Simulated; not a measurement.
**H4NF: geometry relaxation (part 1 of 2)**

- system: H4NF (12 atoms in the cell)
- method: DFT LDA, scalar-relativistic, plane waves, PAW, no spin polarisation

The structure derives from an entry of the Crystallography Open Database. Figures and captions count atoms from 1; the log counts them from 0 in places.

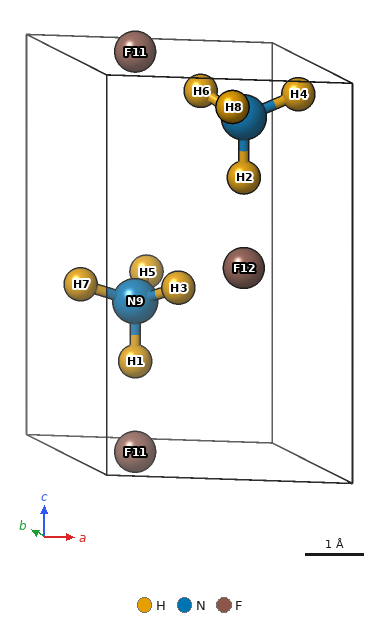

*The starting structure (ball-and-stick view of the cell of the calculation, seen slightly off an axis; atoms are numbered from 1 in the order of the input).*

**The input**
```yaml
crystal:
  lattice:
    - [4.3546753981, 0.0, 0.0]
    - [-2.177337699, 3.77125952, 0.0]
    - [0.0, 0.0, 7.0541538951]
  atoms:
    - { symbol: H, position: [0.3333333333, 0.6666666667, 0.2240053349] }
    - { symbol: H, position: [0.6666666667, 0.3333333333, 0.7240053349] }
    - { symbol: H, position: [0.4657803649, 0.5342196351, 0.4241633918] }
    - { symbol: H, position: [0.9315607297, 0.4657803649, 0.9241633918] }
    - { symbol: H, position: [0.4657803649, 0.9315607297, 0.4241633918] }
    - { symbol: H, position: [0.5342196351, 0.4657803649, 0.9241633918] }
    - { symbol: H, position: [0.0684392703, 0.5342196351, 0.4241633918] }
    - { symbol: H, position: [0.5342196351, 0.0684392703, 0.9241633918] }
    - { symbol: "N", position: [0.3333333333, 0.6666666667, 0.3742724318] }
    - { symbol: "N", position: [0.6666666667, 0.3333333333, 0.8742724318] }
    - { symbol: F, position: [0.3333333333, 0.6666666667, -0.002267942] }
    - { symbol: F, position: [0.6666666667, 0.3333333333, 0.497732058] }
basis:
  ecutwfc: 420
kpoints:
  mp_grid: { grid: [6, 6, 4] }
hamiltonian:
  xc: lda
scf:
  occupations: { method: gaussian, width: 0.02 }
output:
  forces: true
  stress: true
  eigenvalues: true
  write_density: true
  write_potential: true
  elf: true
  volumetric_format: npy
relax:
  adjacent_minimum: "off"
  f_tol: 0.005
  max_steps: 80
  cell: { stress_tol: 0.05 }
```

Run as:
```bash
dft run input.yaml --threads 4 --pin off --max-ram 10240MiB --backend cpu --events-out ev --progress --plain --runs-dir out
```

**What the program printed**
```
Engine: dft, x86_64-unknown-linux-gnu
Pseudopotentials: kind: paw
Pseudopotential: H, paw, valence charge 1, recommended cutoff 420 eV (normal), H.paw
Pseudopotential: N, paw, valence charge 5, recommended cutoff 420 eV (normal), N.paw
Pseudopotential: F, paw, valence charge 7, recommended cutoff 420 eV (normal), F.paw
Functional definition: SPW92
  exchange = slater_x
  correlation = pw_c
Crystal: 12 atoms, lattice volume = 115.848 Å³
Basis set: ecut = 420 eV, 2297 PW (Γ)
Bands: 28, of which v1, the nominal top of the filled ones, is band 16 counted from 1 (15 counted from 0)
Symmetry: 12 space group operations
Space group: P63mc (ITA 186), of the structure as read, at distance tolerance 4.9e-5 Å
k-points: 21 of 144 (time reversal used)
Non-local potential: H, projectors of the file, l = 0: 2, l = 1: 1
Non-local potential: N, projectors of the file, l = 0: 2, l = 1: 2, l = 2: 1
Non-local potential: F, projectors of the file, l = 0: 2, l = 1: 2, l = 2: 1
PAW form: soft (Blöchl's): semilocal exchange-correlation on the pseudo side does not see the compensation charge
PAW frozen core: N, regenerated for the run's functional, and the local potential with it (the file was generated under x = pbe(κ = 0.804, μ = 0.2195149727645171), c = pbe(β = 0.06672455060314922))
PAW frozen core: F, regenerated for the run's functional, and the local potential with it (the file was generated under x = pbe(κ = 0.804, μ = 0.2195149727645171), c = pbe(β = 0.06672455060314922))
PAW one-centre angular grid: H, 110 points (default); XC on 64 Gauss nodes
PAW one-centre angular grid: N, 110 points (default); XC on 64 Gauss nodes
PAW one-centre angular grid: F, 110 points (default); XC on 64 Gauss nodes
Initial density: superposition of atomic densities (neutral atoms: chi_scale 0, normalization atom), corrected by the library's trained network
Initial wavefunctions: pseudopotential atomic-orbital guess
Functional: x = slater, c = lda
SCF iter   1: F=—  HF=-2466.139139 eV  |F-HF|=—  |Δ(HF+E_count)|=         —  Δρ=1.19e-2  dr2=1.05e-1  ethr=1.77e-3  ⟨swp⟩=6.6  Hψ=3028  notcnv=0  defer=7
preconditioner: auto → Resta (q_TF=auto, 2.202 Å⁻¹)  ε∞=2.2  [insulator: Δε(μ)=5.785 eV  Ē_g=17.890 eV  σ=0.020 eV  W_gap=1.00  n_scr=22 (ndim 8)  ℏωp=19.5 eV  f_vac=0.343  D(μ)=0.00/eV (n_scr^D=0)  ε∞_Penn≈2.2]
SCF iter   2: F=—  HF=-2466.113812 eV  |F-HF|=—  |Δ(HF+E_count)|=   2.53e-2  Δρ=4.89e-3  dr2=1.51e-2  ethr=3.27e-4  ⟨swp⟩=2.2  Hψ=1045  notcnv=0  defer=129
SCF iter   3: F=—  HF=-2466.109747 eV  |F-HF|=—  |Δ(HF+E_count)|=   4.07e-3  Δρ=2.05e-3  dr2=2.80e-3  ethr=4.72e-5  ⟨swp⟩=2.7  Hψ=951  notcnv=0  defer=129
SCF iter   4: F=—  HF=-2466.108778 eV  |F-HF|=—  |Δ(HF+E_count)|=   9.70e-4  Δρ=2.96e-4  dr2=1.41e-4  ethr=8.75e-6  ⟨swp⟩=2.1  Hψ=744  notcnv=0  defer=129
SCF iter   5: F=—  HF=-2466.108738 eV  |F-HF|=—  |Δ(HF+E_count)|=   3.97e-5  Δρ=8.17e-5  dr2=9.12e-6  ethr=4.39e-7  ⟨swp⟩=2.9  Hψ=828  notcnv=0  defer=129
SCF iter   6: F=—  HF=-2466.108746 eV  |F-HF|=—  |Δ(HF+E_count)|=   7.73e-6  Δρ=4.17e-5  dr2=1.58e-6  ethr=2.85e-8  ⟨swp⟩=2.0  Hψ=731  notcnv=0  defer=129
SCF iter   7: F=-2466.108746 eV  HF=-2466.108746 eV  |F-HF|=2.32e-8  |Δ(HF+E_count)|=   2.30e-8  Δρ=5.76e-6  dr2=3.01e-8  ethr=3.13e-10  ⟨swp⟩=12.2  Hψ=4586  notcnv=0
SCF 1 converged in 7 iterations: F = -2466.108746 eV  dr2 = 3.01e-8
  greatest PAW one-centre occupation: 0.925 electrons in one spin orbital (limit 2), on the F atom at site 11 (counted from 0), in its partial waves of l = 0
relax step   1: F+E_penalty+E_count = -2466.10874574 eV  Δ(F+E_penalty+E_count) = +0.000e0 eV  max|allowed force component| = 6.313e-3 eV/Å  Δτ_max = 0.0000 Å  P = -0.308 GPa  Ω = 115.848 Å³  (7 SCF iters, dr2 threshold 1.00e-7 eV, accepted)
Crystal: 12 atoms, lattice volume = 115.295 Å³
Initial density: handed on by an earlier stage of this run
Initial wavefunctions: those handed on with the density
iter 1 solved again at ethr=2.14e-6 eV; its pass at ethr=3.10e-3 eV (dr2=6.84e-4 eV) is discarded
SCF iter   1: F=—  HF=-2466.112225 eV  |F-HF|=—  |Δ(HF+E_count)|=         —  Δρ=6.85e-4  dr2=8.55e-4  ethr=2.14e-6  ⟨swp⟩=3.0  Hψ=2319  notcnv=0
preconditioner: auto → Resta (q_TF=auto, 2.204 Å⁻¹)  ε∞=2.2  [insulator: Δε(μ)=6.015 eV  Ē_g=18.042 eV  σ=0.020 eV  W_gap=1.00  n_scr=22 (ndim 8)  ℏωp=19.6 eV  f_vac=0.333  D(μ)=0.00/eV (n_scr^D=0)  ε∞_Penn≈2.2]
SCF iter   2: F=—  HF=-2466.111968 eV  |F-HF|=—  |Δ(HF+E_count)|=   2.57e-4  Δρ=4.19e-4  dr2=1.13e-4  ethr=2.14e-6  ⟨swp⟩=2.0  Hψ=874  notcnv=0
SCF iter   3: F=—  HF=-2466.111939 eV  |F-HF|=—  |Δ(HF+E_count)|=   2.90e-5  Δρ=1.42e-4  dr2=2.83e-5  ethr=3.52e-7  ⟨swp⟩=2.9  Hψ=907  notcnv=0
SCF iter   4: F=—  HF=-2466.111932 eV  |F-HF|=—  |Δ(HF+E_count)|=   6.68e-6  Δρ=8.32e-5  dr2=6.33e-6  ethr=8.83e-8  ⟨swp⟩=2.6  Hψ=804  notcnv=0
SCF iter   5: F=—  HF=-2466.111931 eV  |F-HF|=—  |Δ(HF+E_count)|=   1.20e-6  Δρ=1.41e-5  dr2=2.62e-7  ethr=1.98e-8  ⟨swp⟩=2.8  Hψ=900  notcnv=0
SCF iter   6: F=-2466.111931 eV  HF=-2466.111931 eV  |F-HF|=1.14e-8  |Δ(HF+E_count)|=   3.40e-7  Δρ=1.78e-6  dr2=4.77e-9  ethr=7.47e-10  ⟨swp⟩=9.2  Hψ=3585  notcnv=0
SCF 2 converged in 6 iterations: F = -2466.111931 eV  dr2 = 4.77e-9
relax step   2: F+E_penalty+E_count = -2466.11193148 eV  Δ(F+E_penalty+E_count) = -3.186e-3 eV  max|allowed force component| = 1.286e-2 eV/Å  Δτ_max = 0.0014 Å  P = -0.072 GPa  Ω = 115.295 Å³  energy of the carried Pulay correction = +2.454e-3 eV  (6 SCF iters, dr2 threshold 2.39e-7 eV, accepted)
Crystal: 12 atoms, lattice volume = 115.011 Å³
Basis set: ecut = 420 eV, 2273 PW (Γ)
iter 1 solved again at ethr=4.59e-7 eV; its pass at ethr=3.10e-3 eV (dr2=1.47e-4 eV) is discarded
SCF iter   1: F=—  HF=-2466.113381 eV  |F-HF|=—  |Δ(HF+E_count)|=         —  Δρ=3.08e-4  dr2=1.88e-4  ethr=4.59e-7  ⟨swp⟩=2.7  Hψ=2437  notcnv=0
preconditioner: auto → Resta (q_TF=auto, 2.204 Å⁻¹)  ε∞=2.2  [insulator: Δε(μ)=6.021 eV  Ē_g=18.054 eV  σ=0.020 eV  W_gap=1.00  n_scr=22 (ndim 8)  ℏωp=19.6 eV  f_vac=0.333  D(μ)=0.00/eV (n_scr^D=0)  ε∞_Penn≈2.2]
SCF iter   2: F=—  HF=-2466.113325 eV  |F-HF|=—  |Δ(HF+E_count)|=   5.62e-5  Δρ=2.17e-4  dr2=3.03e-5  ethr=4.59e-7  ⟨swp⟩=2.0  Hψ=851  notcnv=0
SCF iter   3: F=—  HF=-2466.113318 eV  |F-HF|=—  |Δ(HF+E_count)|=   7.02e-6  Δρ=7.28e-5  dr2=7.87e-6  ethr=9.46e-8  ⟨swp⟩=2.6  Hψ=835  notcnv=0
SCF iter   4: F=—  HF=-2466.113316 eV  |F-HF|=—  |Δ(HF+E_count)|=   1.86e-6  Δρ=2.94e-5  dr2=8.15e-7  ethr=2.46e-8  ⟨swp⟩=2.5  Hψ=831  notcnv=0
SCF iter   5: F=—  HF=-2466.113316 eV  |F-HF|=—  |Δ(HF+E_count)|=   2.25e-8  Δρ=8.52e-6  dr2=5.89e-8  ethr=2.55e-9  ⟨swp⟩=2.6  Hψ=864  notcnv=0
SCF iter   6: F=-2466.113316 eV  HF=-2466.113316 eV  |F-HF|=2.45e-9  |Δ(HF+E_count)|=   9.10e-8  Δρ=8.44e-7  dr2=9.20e-10  ethr=4.11e-11  ⟨swp⟩=8.6  Hψ=3296  notcnv=0
SCF 3 converged in 6 iterations: F = -2466.113316 eV  dr2 = 9.20e-10
relax step   3: F+E_penalty+E_count = -2466.11331647 eV  Δ(F+E_penalty+E_count) = -1.385e-3 eV  max|allowed force component| = 6.871e-3 eV/Å  Δτ_max = 0.0011 Å  P = +0.018 GPa  Ω = 115.011 Å³  energy of the carried Pulay correction = +3.721e-3 eV  (6 SCF iters, dr2 threshold 1.32e-8 eV, accepted)
Crystal: 12 atoms, lattice volume = 115.000 Å³
iter 1 solved again at ethr=2.41e-9 eV; its pass at ethr=3.10e-3 eV (dr2=7.73e-7 eV) is discarded
SCF iter   1: F=—  HF=-2466.113373 eV  |F-HF|=—  |Δ(HF+E_count)|=         —  Δρ=3.43e-5  dr2=7.18e-7  ethr=2.41e-9  ⟨swp⟩=2.0  Hψ=2292  notcnv=0
preconditioner: auto → Resta (q_TF=auto, 2.204 Å⁻¹)  ε∞=2.2  [insulator: Δε(μ)=6.025 eV  Ē_g=18.054 eV  σ=0.020 eV  W_gap=1.00  n_scr=22 (ndim 8)  ℏωp=19.6 eV  f_vac=0.333  D(μ)=0.00/eV (n_scr^D=0)  ε∞_Penn≈2.2]
SCF iter   2: F=—  HF=-2466.113373 eV  |F-HF|=—  |Δ(HF+E_count)|=   1.39e-7  Δρ=1.57e-5  dr2=1.22e-7  ethr=2.24e-9  ⟨swp⟩=2.7  Hψ=921  notcnv=0
SCF iter   3: F=—  HF=-2466.113373 eV  |F-HF|=—  |Δ(HF+E_count)|=   8.66e-9  Δρ=5.68e-6  dr2=2.72e-8  ethr=3.81e-10  ⟨swp⟩=2.4  Hψ=931  notcnv=0
SCF iter   4: F=—  HF=-2466.113373 eV  |F-HF|=—  |Δ(HF+E_count)|=   1.13e-9  Δρ=2.67e-6  dr2=5.54e-9  ethr=8.51e-11  ⟨swp⟩=2.0  Hψ=706  notcnv=0
SCF iter   5: F=-2466.113373 eV  HF=-2466.113373 eV  |F-HF|=3.08e-10  |Δ(HF+E_count)|=  8.42e-10  Δρ=6.13e-7  dr2=2.18e-10  ethr=9.22e-12  ⟨swp⟩=7.0  Hψ=2392  notcnv=0
SCF 4 converged in 5 iterations: F = -2466.113373 eV  dr2 = 2.18e-10
relax step   4: F+E_penalty+E_count = -2466.11337278 eV  Δ(F+E_penalty+E_count) = -5.630e-5 eV  max|allowed force component| = 2.471e-3 eV/Å  Δτ_max = 0.0002 Å  P = +0.008 GPa  Ω = 115.000 Å³  energy of the carried Pulay correction = +3.771e-3 eV  (5 SCF iters, dr2 threshold 2.95e-9 eV, accepted)
Initial wavefunctions: pseudopotential atomic-orbital guess (no wavefunctions were taken with the density)
iter 1 solved again at ethr=9.35e-8 eV; its pass at ethr=3.10e-3 eV (dr2=2.99e-5 eV) is discarded
SCF iter   1: F=—  HF=-2466.109250 eV  |F-HF|=—  |Δ(HF+E_count)|=         —  Δρ=7.86e-5  dr2=9.81e-7  ethr=9.35e-8  ⟨swp⟩=3.6  Hψ=4608  notcnv=0
preconditioner: auto → Resta (q_TF=auto, 2.204 Å⁻¹)  ε∞=2.2  [insulator: Δε(μ)=6.025 eV  Ē_g=18.054 eV  σ=0.020 eV  W_gap=1.00  n_scr=22 (ndim 8)  ℏωp=19.6 eV  f_vac=0.334  D(μ)=0.00/eV (n_scr^D=0)  ε∞_Penn≈2.2]
SCF iter   2: F=—  HF=-2466.109251 eV  |F-HF|=—  |Δ(HF+E_count)|=   8.48e-7  Δρ=3.52e-5  dr2=2.90e-7  ethr=3.07e-9  ⟨swp⟩=2.0  Hψ=924  notcnv=0
SCF iter   3: F=—  HF=-2466.109251 eV  |F-HF|=—  |Δ(HF+E_count)|=   2.44e-8  Δρ=1.64e-5  dr2=4.74e-8  ethr=9.07e-10  ⟨swp⟩=2.1  Hψ=693  notcnv=0
SCF iter   4: F=—  HF=-2466.109251 eV  |F-HF|=—  |Δ(HF+E_count)|=   5.06e-9  Δρ=2.32e-6  dr2=4.23e-9  ethr=1.48e-10  ⟨swp⟩=2.0  Hψ=924  notcnv=0
SCF iter   5: F=-2466.109251 eV  HF=-2466.109251 eV  |F-HF|=1.82e-11  |Δ(HF+E_count)|=   1.09e-9  Δρ=2.89e-7  dr2=2.91e-11  ethr=1.00e-12  ⟨swp⟩=5.4  Hψ=2779  notcnv=0
SCF 5 converged in 5 iterations: F = -2466.109251 eV  dr2 = 2.91e-11
relax step   5: F+E_penalty+E_count = -2466.10925056 eV  Δ(F+E_penalty+E_count) = +4.122e-3 eV  max|allowed force component| = 3.051e-3 eV/Å  Δτ_max = 0.0000 Å  P = -0.033 GPa  Ω = 115.000 Å³  stress off target by 3.45e-2 GPa  SCF on the basis re-selected at this cell (its energy is not comparable with the rows above)  (5 SCF iters)
```

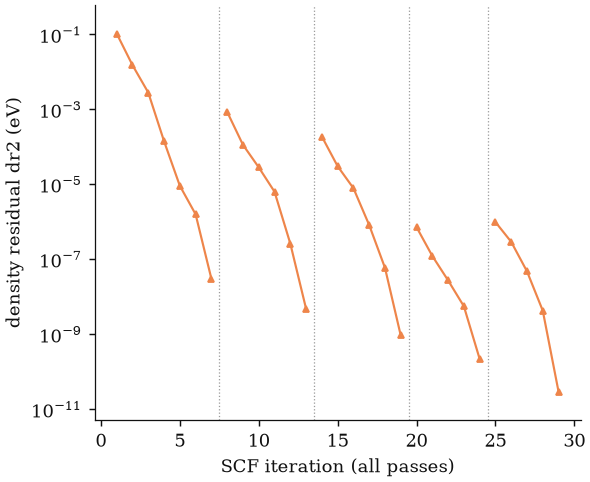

*Convergence of the self-consistent field: density residual dr2 against the SCF iteration. The dotted lines part the SCF passes of the relaxation: geometry steps, rejected trials and re-solves on a re-selected basis.*

The 5 passes take 5 to 7 iterations each, 29 in all.

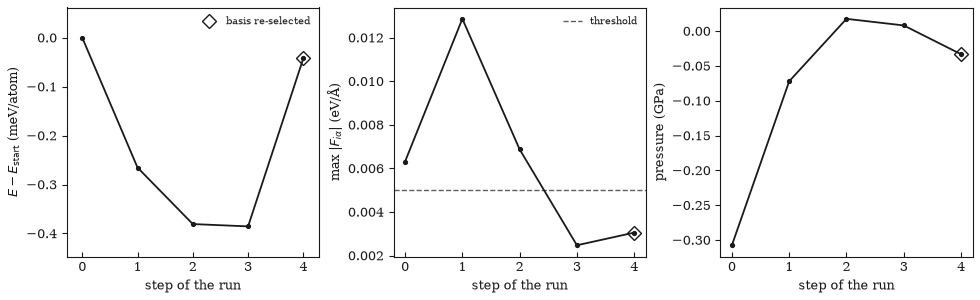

*Progress of the relaxation, step by step (the first geometry is step 0 here and step 1 in the log).*

After 3 geometry steps the energy has fallen by 0.4 meV per atom. The largest force component goes from 0.0063 to 0.0031 eV/Å. Pressure: −0.31 GPa at the start and −0.03 GPa at the end. The atoms keep their places relative to the cell (all moves are under 0.005 Å). A last SCF at the same geometry on a re-selected plane-wave basis shifts the energy by +0.3 meV per atom.

```
basis re-selected at this cell: Δ(F+E_penalty+E_count) = +4.122e-3 eV, ΔP = -0.041 GPa vs the last step (what re-selecting the basis moved, of the pressure what is left beyond the Pulay correction that the steps carried, after the strain that the cell walked since its last selection, with what the two solves' SCF thresholds leave and, on support functions, any second-order correction that the steps lacked; it is no measure of the basis error at this ecutwfc). This SCF's stress stands 3.45e-2 GPa from its target on what of the cell is left free (relax.cell.stress_tol is 5.00e-2 GPa) and its largest allowed force component is 3.05e-3 eV/Å (relax.f_tol is 5.00e-3 eV/Å): within both
SCF converged after 5 iterations
Free energy (F): -2466.109251 eV
Harris-Foulkes:  -2466.109251 eV  (|F-HF|=1.82e-11)
Internal energy: -2466.109251 eV  (E = F + TS)
E sigma→0 (E₀):  -2466.109251 eV
Fermi energy:    -0.414263 eV
```

The LDA cell relaxation behind this (12 atoms in its input) needed 17 s on 4 threads of Intel Xeon at 2.5 GHz (Skylake/Cascade Lake), with a peak memory of 0.42 GiB. The host was shared, so the time is rough. The program was a development build.
